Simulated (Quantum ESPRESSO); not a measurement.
## TePb: pressure against volume, fitted and tested on a withheld row

System: TePb, 1 Te and 1 Pb in the cell, space group Fm-3m. From the study “TePb (Fm-3m): modes at Γ and the response to a field”.

Method: DFT LDA, scalar-relativistic, plane waves, JTH PAW pseudopotentials (Quantum ESPRESSO 7.5). Settings shared by all rows: cutoff 50 Ry, 8×8×8 k-mesh, fixed occupations, SCF threshold 1.00e-12 Ry. Spin-orbit coupling is left out, which can matter for the heavy elements here.

Each row is one run; the cell is scaled evenly and the fractional positions agree within 0.0002.

Results; the value marked ? is withheld (times on 4 MPI ranks of Arm Neoverse V1, shared host):

```csv
volume (Å³/atom),pressure (GPa),time
30.499,3.320,13 s
31.472,1.432,12 s
32.446,-0.165,15 s
33.419,?,13 s
34.392,-2.659,14 s
```

**Question.** Choose a law, fit it, and give the withheld pressure (volume = 33.419 Å³/atom).

**Law.** The bulk modulus is B = −dP/d ln V, and it changes with volume, so the pressure is fitted as a parabola in u = ln(V/32.446). In symbols, P = c0 + c1 u + c2 u², with pressure in GPa.

**Fit.** Least squares on 4 rows gives c0 = -0.17026, c1 = -49.3295 and c2 = 113.62.

| volume (Å³/atom) | u | computed | fit | computed − fit |
| --- | --- | --- | --- | --- |
| 30.499 | -0.061883 | 3.320 | 3.3175 | 0.0025 |
| 31.472 | -0.030479 | 1.432 | 1.4388 | -0.0068 |
| 32.446 | 0 | -0.165 | -0.1703 | 0.0053 |
| 34.392 | 0.058247 | -2.659 | -2.6581 | -0.0009 |

At V = 32.446, where u = 0, the slope gives B = −dP/d ln V = 49.3 GPa. The fit crosses zero pressure at u = -0.00342, V = 32.34 Å³/atom.

**Prediction.** At volume = 33.419 Å³/atom, u = 0.029547, so the law predicts -1.5286 GPa. The computed value is -1.517 GPa, 0.0116 above the prediction (0.8 % of it). The row lies between fitted rows, so this is an interpolation.

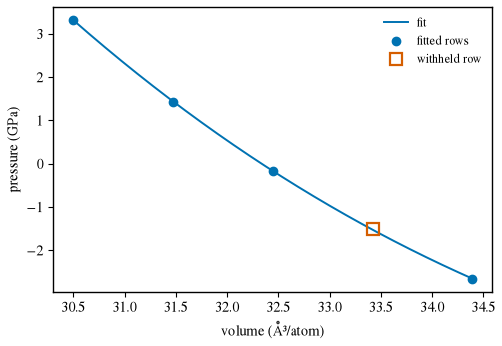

The rows, the fitted law and the withheld row.

[Host names and launcher messages were left out of these logs when they were recorded.]

[Logs are printed without paths, hosts, clocks, repeated set-up lines and the standing remarks that a program may print on its own settings, such as how far it seeks lower states.]

[Hosts, paths, dates, database ids (printed as entryN), source tags and the programs' standing remarks are cut or masked in the printed files.]
